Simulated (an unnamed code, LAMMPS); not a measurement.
**What do other settings change for ionic liquid ethylammonium Br- at 490 K (144 atoms)?**

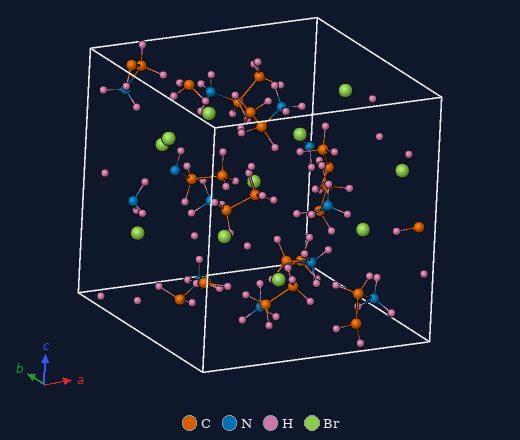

The cell (carbon orange, nitrogen blue, hydrogen pink, bromine green). Bonds to atoms that aren't drawn are left out. Some periodic images of atoms are drawn too.

Density of this cell: 1.49 g/cm³. The cell holds 144 atoms: 24 C, 12 N, 96 H and 12 Br. Its edges and angles: a = 11.905 Å, b = 11.905 Å, c = 11.905 Å, α = 90.0°, β = 90.0°, γ = 90.0°. 12 ethylammonium, 12 Br- placed at random, at 1.49 g/cm³; overlaps pushed apart, then 10 ps at 700 K with Joung-Cheatham ions (J. Phys. Chem. B 112, 9020 (2008)); MMFF94 bonds, angles, torsions, charges and radii (Halgren, J. Comput. Chem. 17, 490 (1996)) in harmonic and 12-6 forms; charges of ions scaled by 0.8. Snapshot after 30 ps at 490 K and fixed volume.

Geometry: as built.

Reference run: Kohn-Sham DFT, PBE+D3(BJ), PAW (set soft_2), plane waves (unnamed code), cutoff 420 eV, Γ point, fixed occupations.

- r.m.s. force component: 1.076 eV/Å
- pressure: 0.7793 GPa
- gap (highest filled to lowest empty level): 3.517 eV
- SCF cycles: 9
- time: 8.3 s on 4 threads of AMD EPYC 9R45, shared host

Q: Estimate how much each variant changes the results, and its time and memory.
- functional revPBE+D3(BJ)
- functional LDA (no dispersion)
- dispersion off
- k-mesh 2×2×2

Differences are against the plane-wave reference (Kohn-Sham DFT, PBE+D3(BJ), PAW (set soft_2), plane waves), whose r.m.s. force component is 1.08 eV/Å. Energies are set beside the reference only for runs with its functional, potentials and electron count. Times are for 4 threads of AMD EPYC 9R45, shared host. The reference's time includes ELF and grids, which some other runs skip.

| run | Δ force, r.m.s. (meV/Å) | share of r.m.s. force (%) | Δ energy (meV/atom) | Δ pressure (GPa) | Δ gap (eV) | cycles | time | host memory (GiB) |
| --- | --- | --- | --- | --- | --- | --- | --- | --- |
| reference | - | - | - | - | - | 9 | 8.3 s | 1.9 |
| functional revPBE+D3(BJ) | 61.8 | 5.74 | - | 0.0442 | 0.191 | 9 | 8 s | 1.9 |
| functional LDA (no dispersion) | 233 | 21.6 | - | -0.767 | -0.235 | 9 | 7.2 s | 1.8 |
| dispersion off | 4.38 | 0.407 | - | 0.797 | 0 | 9 | 7.7 s | 1.9 |
| k-mesh 2×2×2 | 2.20 | 0.205 | -0.0788 | -0.0024 | 0.001 | 9 | 62 s | 6.2 |

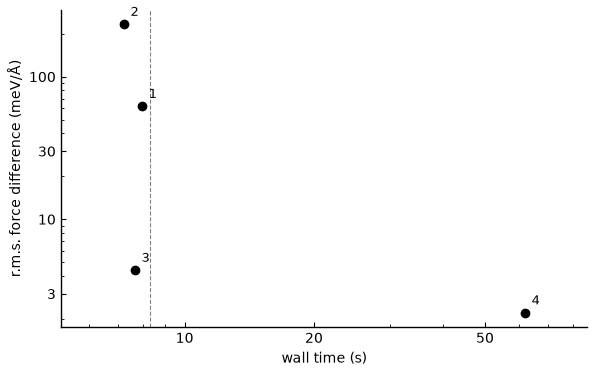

Force difference from the reference against wall time; the dashed line marks the reference's time. Points: 1 functional revPBE+D3(BJ); 2 functional LDA (no dispersion); 3 dispersion off; 4 k-mesh 2×2×2.

Among the changes of functional, dispersion, potentials or spin set against this reference, functional LDA (no dispersion) moves the forces most, by 233 meV/Å r.m.s. (22 %). The setting k-mesh 2×2×2 changes forces by 2.2 meV/Å r.m.s. 

[Hosts, paths, dates, database ids (printed as entryN), source tags and the programs' standing remarks are cut or masked in the printed files.]

[The MMFF94 radii named for the starting cell were scaled by 0.96; in molecules described by MMFF94, hydrogen bound to N, O or S took a small fixed 12-6 site in their place.]
